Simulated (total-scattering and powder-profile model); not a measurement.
# Fe₄N: G(r) from the crystal structure

Fe₄N, cubic, space group Pm3̄m (No. 221); a = 3.674 Å (computed by DFT). G(r) = 4πr(ρ(r) − ρ₀) was simulated for X-rays from the atoms' positions and thermal motion, cut at Q = 25 Å⁻¹ as a measurement would be.

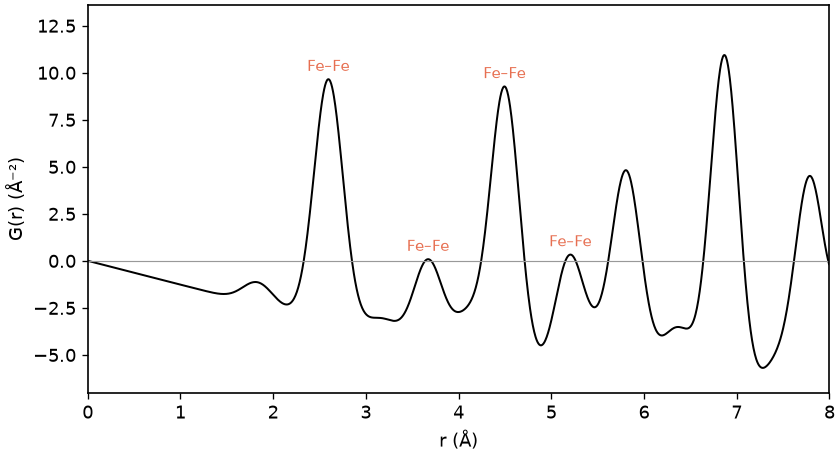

Fe–N pairs make the first peak, at 1.81 Å. In the structure Fe has on average 1.5 N neighbours at 1.84 Å. Next come Fe–Fe pairs at 2.60 Å. Below the first distance there are no pairs, so G(r) falls along −4πρ₀r, here with ρ₀ = 0.101 atoms/Å³. With X-rays a pair counts by the product of its electrons: Fe–Fe weighs 14 times as much as N–N.

| pair | distance (Å) | neighbours per first atom |
| --- | --- | --- |
| Fe–N | 1.84 | 1.5 |
| Fe–Fe | 2.60 | 12 |
| Fe–N | 3.18 | 2 |
| Fe–Fe | 3.67 | 6 |
| N–N | 3.67 | 6 |
| Fe–N | 4.11 | 6 |
| Fe–Fe | 4.50 | 24 |
